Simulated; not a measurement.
# CrB2 (Cmmm): electronic structure

Aim: bands, density of states, charges and moments of CrB2 (Cmmm) at its relaxed cell.

Computed with an electronic-structure code (DFT PBE, scalar-relativistic, plane waves, PAW, unless a step's input says otherwise).

## 1. The structure to begin with

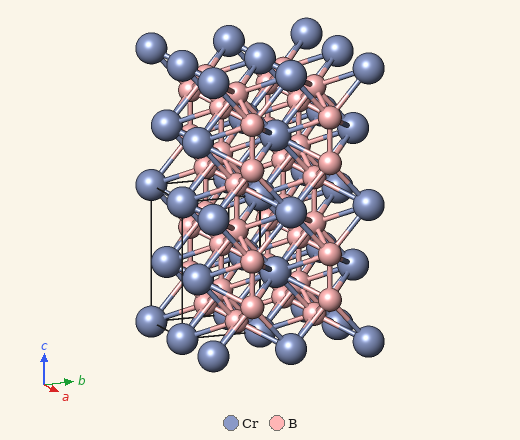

The starting structure, seen slightly off an axis (chromium light blue, boron pink). 2×2×2 cells are drawn. Atoms on the faces are drawn again on the opposite ones.

Coordinates:

```xyz
6
Lattice="-2.9626 0.0000 0.0000 0.0000 0.0000 -3.0505 0.0000 -5.1033 0.0000" Properties=species:S:1:pos:R:3 pbc="T T T"
Cr    0.0000    0.0000    0.0000
B     0.0000    1.7001    1.5252
B     1.4813    0.8515    1.5252
Cr   -1.4813   -2.5516    0.0000
B    -1.4813   -0.8515    1.5252
B     0.0000   -1.7001    1.5252
```

The moments start at Cr 1.29, -1.29 μB.

## 2. The electronic structure

Input file input.yaml:

```yaml
crystal:
  lattice:
    - [-2.9625692296, 0.0, 0.0]
    - [0.0, 0.0, -3.0504920223]
    - [0.0, -5.1032998496, 0.0]
  atoms:
    - { symbol: Cr, position: [0.0, 0.0, 0.0], spin: 1.29 }
    - { symbol: B, position: [0.0, -0.5, -0.3331460855] }
    - { symbol: B, position: [-0.5, -0.5, -0.1668543466] }
    - { symbol: Cr, position: [0.5, 0.0, 0.5], spin: -1.29 }
    - { symbol: B, position: [0.5, -0.5, 0.1668543466] }
    - { symbol: B, position: [0.0, -0.5, 0.3331460855] }
basis:
  ecutwfc: 420
  ecutrho_ratio: 4
kpoints:
  mp_grid: { grid: [14, 14, 8] }
  band_path:
    path:
      - [[0.0, 0.0, 0.0], [0.0, 0.0, -1.0], [-0.33149808, 0.0, -1.0]]
      - [[-0.66850192, 0.0, 0.0], [0.0, 0.0, 0.0], [0.0, -0.5, 0.0], [-0.66850192, -0.5, 0.0]]
      - [[-0.33149808, -0.5, -1.0], [0.0, -0.5, -1.0], [0.0, 0.0, -1.0]]
      - [[0.0, 0.0, 0.0], [-0.5, 0.0, -0.5], [-0.5, -0.5, -0.5], [0.0, -0.5, 0.0], [0.0, -0.5, -1.0]]
    npoints: 14
hamiltonian:
  xc: pbe
scf:
  occupations: { method: gaussian, width: 0.05 }
  lower_state_search: "off"
  n_extra_bands: 21
output:
  forces: true
  stress: true
  eigenvalues: true
  populations: true
  dos: { projected: true, de: 0.02, nscf_kmesh: { grid: [21, 21, 12] } }
  bader: true
magnetization:
  spin_polarized: true
checkpoint:
  read: start.run
  write: ck
  compress: false
  write_wavefunctions: false
  write_every: 100000
```

The run starts from a saved state of the same cell, the folder start.run.

Command:

```console
$ dft run input.yaml --threads 2 --pin off --max-ram 5120MiB --backend cpu --events-out ev --progress --plain --runs-dir out
```

Output:

```text
Warning: checkpoint.read: spin seed differs: saved 5ef97275d1af…, current 8a6314e81b2d…; the loaded state replaces the seed-built initial guess (but the starting_ns of a DFT+U solve that opens without the state's occupation matrices), so the run may converge into the producing seed's basin, or, where the symmetry group that follows from this deck's starting moments and starting_ns does not hold the saved magnetisation, lose that magnetisation at its first build. Where atoms have moved since the state was saved, this difference can also decide whether moments are moved with them. A self-consistent run of this deck without the state starts from its starting moments and, under a DFT+U term, its starting_ns
Warning: RAYON_NUM_THREADS=2 ignored (pool sized by the plan → 2); use --threads N
scf.n_extra_bands = 21 over 20 filled bands (N_el = 40.0): the run solves 41 bands
Engine: dft, x86_64-unknown-linux-gnu
Pseudopotentials: kind: paw
Pseudopotential: Cr, paw, valence charge 14, recommended cutoff 420 eV (normal), Cr.paw
Pseudopotential: B, paw, valence charge 3, recommended cutoff 420 eV (normal), B.paw
Functional definition: PBE
  parameter kappa = 0.804
  parameter beta = 0.06672455060314922
  exchange = pbe_x(kappa = kappa, mu = beta*pi^2/3)
  correlation = pbe_c(beta = beta)
Crystal: 6 atoms, lattice volume = 46.120 Å³
Basis set: ecut = 420 eV, 875 PW (Γ), exchange–correlation on 40×48×72 points (8 copies of the dense FFT grid, shifted against one another)
Bands: 41, of which v1, the nominal top of the filled ones, is band 20 counted from 1 (19 counted from 0)
Symmetry: 8 space group operations
Space group: Pmmm (ITA 47), of the structure as read, at distance tolerance 3.6e-5 Å
Magnetic group: BNS 47.255 (UNI 353), of the structure as read, at distance tolerance 3.6e-5 Å
k-points: 320 of 1568
Non-local potential: Cr, projectors of the file, l = 0: 3, l = 1: 2, l = 2: 3, l = 3: 1
Non-local potential: B, projectors of the file, l = 0: 2, l = 1: 2, l = 2: 1
PAW form: soft (Blöchl's): semilocal exchange-correlation on the pseudo side does not see the compensation charge
PAW one-centre angular grid: Cr, 590 points (default); XC on 64 Gauss nodes
PAW one-centre angular grid: B, 110 points (default); XC on 64 Gauss nodes
Initial density: read from a saved state, or passed on in memory by an earlier SCF of this step, an earlier step, the calling program or the single point that the run made first
Stability of the state it starts from, as read at its close in the collinear treatment: not read negative (Ritz values of 1 − χ₀K, real part plus size of imaginary part, from 0.36 to 0.99, by its mixing steps under the symmetry group of the SCF that read it); its run was given moments
Starting moments: Σ|m| = 2.58 μB on 2 of 6 sites; this step starts from the density that it was given
Initial wavefunctions: pseudopotential atomic-orbital guess
Functional: x = pbe(κ = 0.804, μ = 0.2195149727645171), c = pbe(β = 0.06672455060314922)
the translation (0.5, 0, 0.5) carries every atom to within crystal.symmetry.tolerance of an atom of its element with the starting moment reversed, but both spin channels are solved: the run starts from a saved state that isn't shown to keep it, or this solve from the single point that its walk made first
iter 1 solved again at ethr=5.47e-9 eV; its pass at ethr=3.10e-3 eV (dr2=2.19e-6 eV) is discarded
SCF iter   1: F=—  HF=-7381.284469 eV  |F-HF|=—  |Δ(HF+E_count)|=         —  Δρ=1.52e-7 (↑7.36e-8 ↓1.52e-7)  dr2=2.13e-11  dr2_m=1.49e-12  M=-0.000 μB ∫|m|=2.723 μB  β_m=0.30  ethr=5.47e-9  ⟨swp⟩=3.2  Hψ=166849  notcnv=0  defer=3
eigensolver tolerance schedule: the retry pair's looser diagonalisation over-reported the residual by 102815.55 of it (diagonalisation noise at 0.22 of the residual, at the tolerance the schedule requests for it); recorded, not acted on — ethr = c·dr2/N_el stays at c = 1.0e-1
preconditioner: auto → Kerker (q_TF=auto, 2.664 Å⁻¹)  [metal: Δε(μ)=0.002 eV  Ē_g=14.534 eV  σ=0.050 eV  W_gap=0.02  n_scr=16 (ndim 8)  ℏωp=26.8 eV  f_vac=0.000  D(μ)=2.90/eV (n_scr^D=36)]
spin=Collinear: Kerker preconditioning applied to the charge; magnetization (m = ρ↑ − ρ↓) channel mixes plain (no charge-response kernel on spin).
SCF iter   2: F=-7381.284469 eV  HF=-7381.284469 eV  |F-HF|=2.36e-11  |Δ(HF+E_count)|=   3.15e-8  Δρ=1.34e-7 (↑1.34e-7 ↓8.84e-8)  dr2=2.64e-11  dr2_m=9.93e-13  M=-0.000 μB ∫|m|=2.723 μB  ethr=1.00e-12  ⟨swp⟩=5.3  Hψ=77579  notcnv=0
SCF 1 converged in 2 iterations: F = -7381.284469 eV  dr2 = 2.64e-11
NSCF: frozen V_eff on 158 k-points
the translation (0.5, 0, 0.5) carries every atom to within crystal.symmetry.tolerance of an atom of its element with the starting moment reversed, but both spin channels are solved: the SCF whose density it solves on was not solved under it
NSCF: frozen V_eff on 847 k-points
the translation (0.5, 0, 0.5) carries every atom to within crystal.symmetry.tolerance of an atom of its element with the starting moment reversed, but both spin channels are solved: the SCF whose density it solves on was not solved under it
SCF converged after 2 iterations
Magnetization: -0.0000 μB (20.0000 up, 20.0000 down)
Absolute magnetization: 2.7241 μB (∫|ρ↑−ρ↓|, with the PAW one-centre terms)
Spin contamination: 1.0252 ħ² per cell (⟨S²⟩ above its minimum at these occupations)
Per-site moments (μB) at R_I (Å): [(1.1723799450221521, 0.9421689873302183), (0.00577285371455541, 0.7024920843377424), (-0.005772899124151843, 0.7024939035748311), (-1.172379816256176, 0.9421683102499939), (-0.005772899124151905, 0.7024939035748311), (0.005772853714555315, 0.7024920843377424)]
Free energy (F): -7381.284469 eV
Harris-Foulkes:  -7381.284469 eV  (|F-HF|=2.36e-11)
Internal energy: -7381.280839 eV  (E = F + TS)
E sigma→0 (E₀):  -7381.282654 eV
Entropy (-TS):   -0.003629 eV (-0.605 meV/atom)
Fermi energy:    16.856571 eV
--- Per-component energies (eV) ---
  E_band       = -266.897747
  E_kinetic    = 893.436478
  E_local      = -2899.648188  (includes V_loc(G=0)·N_el)
  E_nonlocal   = 204.512945
  E_hartree    = 1271.216490
  E_xc         = -412.437469
  E_vxc        = -515.022197  (∫ρ·V_xc dr)
  E_paw        = -2706.752598  (= ΣΔE_a)
  E_vpaw       = -492.610703  (= ΣTr[D̂ρ^β])
  E_aug_tail   = 0.000848  (compensation charges beyond the density's cutoff)
  E_ewald      = -3731.609345
  E_smearing   = -0.003629  (= −TS)
  E_closure    = -0.000000  (closes the sum)
  Σ components = -7381.284469   (vs F -7381.284469, Δ=0.00e0)
--- Forces (eV/Å), atoms counted from 1 ---
  atom   1  Cr     0.00000000     0.00000000     0.00000000
  atom   2  B      0.00000000     0.00062563     0.00000000
  atom   3  B      0.00000000    -0.00069824     0.00000000
  atom   4  Cr    -0.00000000     0.00000000     0.00000000
  atom   5  B      0.00000000     0.00069824     0.00000000
  atom   6  B      0.00000000    -0.00062563     0.00000000
  max |Σ_I F_I| component: 1.26e-29 eV/Å
--- Stress (GPa, compression-positive) ---
        0.022507       0.000000       0.000000
        0.000000      -0.027335       0.000000
        0.000000       0.000000       0.011373
  P = ⅓ Tr σ = 0.0022 GPa (0.022 kbar)
--- Band table (eV; the first three rows and the last of 640) ---
  k-point 0 ↑: bands = ["-55.8353", "-54.5028", "-27.2446", "-27.2232", "-27.1201", "-26.0321", "-25.8607", "-25.7625", "1.9652", "6.3073", "6.4453", "12.6466", "12.8288", "12.9352", "13.0348", "13.2094", "13.9644", "14.0081", "16.1739", "16.7780", "17.0423", "17.2529", "17.9798", "19.2952", "19.3678", "20.2380", "22.1050", "22.1479", "22.8431", "24.1255", "24.3330", "24.3729", "25.2764", "26.9644", "29.1857", "32.7623", "34.0349", "34.2482", "34.8654", "35.1914", "37.4218"]
  k-point 1 ↑: bands = ["-55.8353", "-54.5028", "-27.2436", "-27.2231", "-27.1200", "-26.0332", "-25.8608", "-25.7625", "2.0420", "5.4230", "7.3999", "12.6692", "12.8465", "12.8664", "13.0388", "13.1130", "13.9140", "14.0161", "16.1804", "16.9555", "17.0345", "17.2272", "17.8625", "18.9949", "19.0888", "20.1583", "22.4421", "22.5982", "22.8947", "24.1765", "24.3443", "24.5682", "25.2993", "26.6934", "29.0965", "31.9887", "34.2796", "34.4242", "35.0643", "35.0704", "37.4437"]
  k-point 2 ↑: bands = ["-55.8353", "-54.5029", "-27.2413", "-27.2231", "-27.1199", "-26.0360", "-25.8610", "-25.7626", "2.2706", "4.5618", "8.4677", "12.3885", "12.7277", "12.9011", "13.0461", "13.1160", "13.6977", "14.1569", "16.1965", "17.0153", "17.1608", "17.4140", "17.5523", "18.4543", "18.6047", "19.8860", "22.9465", "23.1141", "23.7305", "24.0317", "24.7692", "25.0105", "25.3670", "26.0052", "28.7581", "30.3756", "34.9220", "34.9712", "34.9731", "35.5813", "37.5035"]
  k-point 319 ↓: bands = ["-55.8176", "-54.4845", "-27.3071", "-27.2297", "-27.2168", "-26.0108", "-25.9717", "-25.8508", "6.3643", "6.3829", "8.2729", "8.3111", "11.1921", "11.3010", "11.7633", "11.9474", "12.2837", "12.3130", "16.5229", "17.2162", "17.6587", "18.5205", "19.1994", "19.3304", "19.9038", "20.0249", "20.4415", "20.7303", "22.2567", "22.3972", "27.2935", "27.4755", "29.0894", "29.4172", "32.0596", "32.1003", "33.8217", "33.8569", "34.7010", "34.7341", "34.8231"]
--- Löwdin populations: 6 sites ---
  site symbol       q [e]    m [muB]
     0     Cr     13.2883     1.3200
     1      B      3.3350     0.0145
     2      B      3.3350    -0.0145
     3     Cr     13.2883    -1.3200
     4      B      3.3350    -0.0145
     5      B      3.3350     0.0145
  spilling = 0.002086 (of n_electrons = 40.000000)
--- Bader charges: 6 sites ---
  site symbol  charge [e]  shift [e]    m [muB]
     0     Cr      1.0402     0.0009     1.2725
     1      B     -0.5201     0.0004     0.0065
     2      B     -0.5201     0.0004    -0.0065
     3     Cr      1.0402     0.0009    -1.2725
     4      B     -0.5201     0.0004    -0.0065
     5      B     -0.5201     0.0004     0.0065
  estimated error of the sums over rays = 5.6e-4 e
```

Wall time 4.5 min (2 threads of AMD EPYC (Zen 3), shared host); peak memory 1.8 GiB.

Result: volume 7.687 Å³/atom, pressure 0.00 GPa, metallic, moments in the atoms' spheres Cr 1.17, -1.17 μB.

From the band file, the three levels under and over the Fermi level at the path's corners (eV, zero at the Fermi level):

```
point             filled           empty
  Γ ↑  -2.85 -0.68 -0.08  0.19 0.40 1.12
  Y ↑  -2.85 -0.68 -0.08  0.19 0.40 1.12
 C0 ↑  -0.61 -0.56 -0.42  0.18 0.56 1.17
 Σ0 ↑  -0.61 -0.56 -0.42  0.18 0.56 1.17
  Z ↑  -1.04 -0.98 -0.55  0.83 1.41 2.65
 A0 ↑  -3.00 -0.45 -0.22  1.26 1.54 2.04
 E0 ↑  -3.00 -0.45 -0.22  1.26 1.54 2.04
  T ↑  -1.04 -0.98 -0.55  0.83 1.41 2.65
  S ↑  -3.34 -0.67 -0.25  0.06 0.60 0.99
  R ↑  -4.57 -4.54 -0.33  0.36 0.80 1.66
  Γ ↓  -2.85 -0.68 -0.08  0.19 0.40 1.12
  Y ↓  -2.85 -0.68 -0.08  0.19 0.40 1.12
 C0 ↓  -0.61 -0.56 -0.42  0.18 0.56 1.17
 Σ0 ↓  -0.61 -0.56 -0.42  0.18 0.56 1.17
  Z ↓  -1.04 -0.98 -0.55  0.83 1.41 2.65
 A0 ↓  -3.00 -0.45 -0.22  1.26 1.54 2.04
 E0 ↓  -3.00 -0.45 -0.22  1.26 1.54 2.04
  T ↓  -1.04 -0.98 -0.55  0.83 1.41 2.65
  S ↓  -3.34 -0.67 -0.25  0.06 0.60 0.99
  R ↓  -4.57 -4.54 -0.33  0.36 0.80 1.66
```

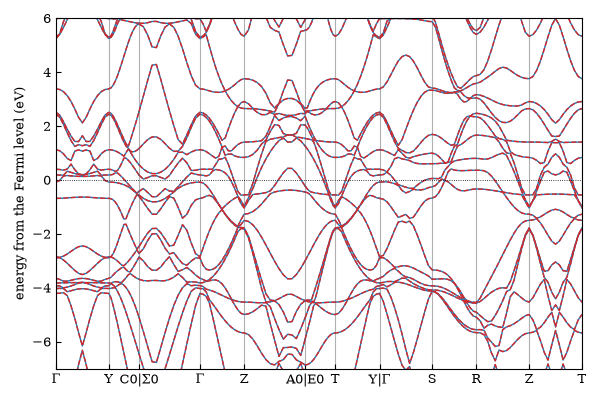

Bands along the path; spin up solid blue, spin down dashed red. Levels are joined in order of energy over 14 intervals a leg, so crossings can look like kinks. Deeper bands lie below the window.

States per cell in windows of 1 eV (zero at the Fermi level), total and by projection:

```
from  to    up  down  Cr 3d  B 2p
  -7  -6  0.86  0.86   0.35  1.20
  -6  -5  1.20  1.20   0.62  1.63
  -5  -4  1.68  1.68   1.16  2.09
  -4  -3  1.52  1.52   1.74  1.24
  -3  -2  0.90  0.90   1.38  0.39
  -2  -1  0.63  0.63   1.09  0.15
  -1   0  1.58  1.58   2.78  0.35
   0   1  1.90  1.90   3.12  0.58
   1   2  2.30  2.30   3.46  0.93
   2   3  1.19  1.19   1.46  0.62
   3   4  0.78  0.78   0.64  0.68
   4   5  0.58  0.58   0.35  0.64
   5   6  0.66  0.66   0.27  0.86
```

Below -7 eV the file holds 3.3 more states, down to its end at -10 eV.

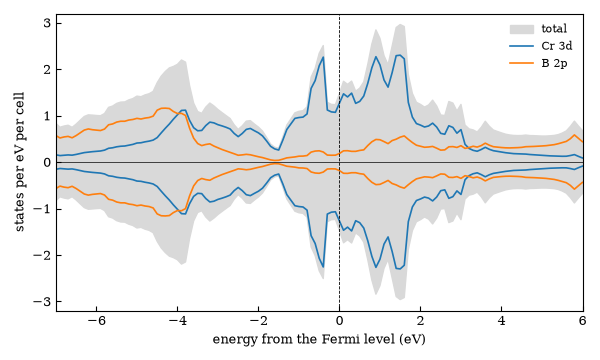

Total and projected density of states, spin up above the axis and spin down below, in bins of 0.1 eV; the range shown is -7 to 6 eV.

The projection uses the shells of the potentials' files: it has no valence p orbitals on Cr, so such weight is missing from the shares.

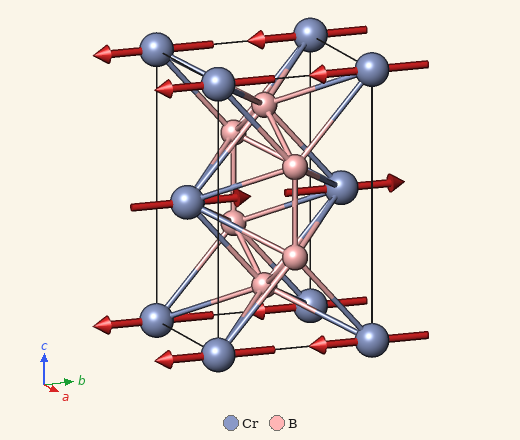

Spin moments on the atoms; the longest arrow is 1.17 μB, and the direction is arbitrary without spin–orbit coupling.

## 3. Outcome

| quantity | value |
| --- | --- |
| pressure | 0.00 GPa |
| gap | none (metal) |
| states at the Fermi level | 2.8 per eV per cell |
| spin moments in spheres | Cr 1.17, -1.17 μB |
| Bader charges | Cr +1.04; B -0.52 e |

What this shows: Only this one magnetic order is considered here. There is no gap at this level of theory; the largest share of the states at the Fermi level is Cr 3d (86 % of the projected weight). The Bader partition leaves Cr most positive, at +1.04 e.
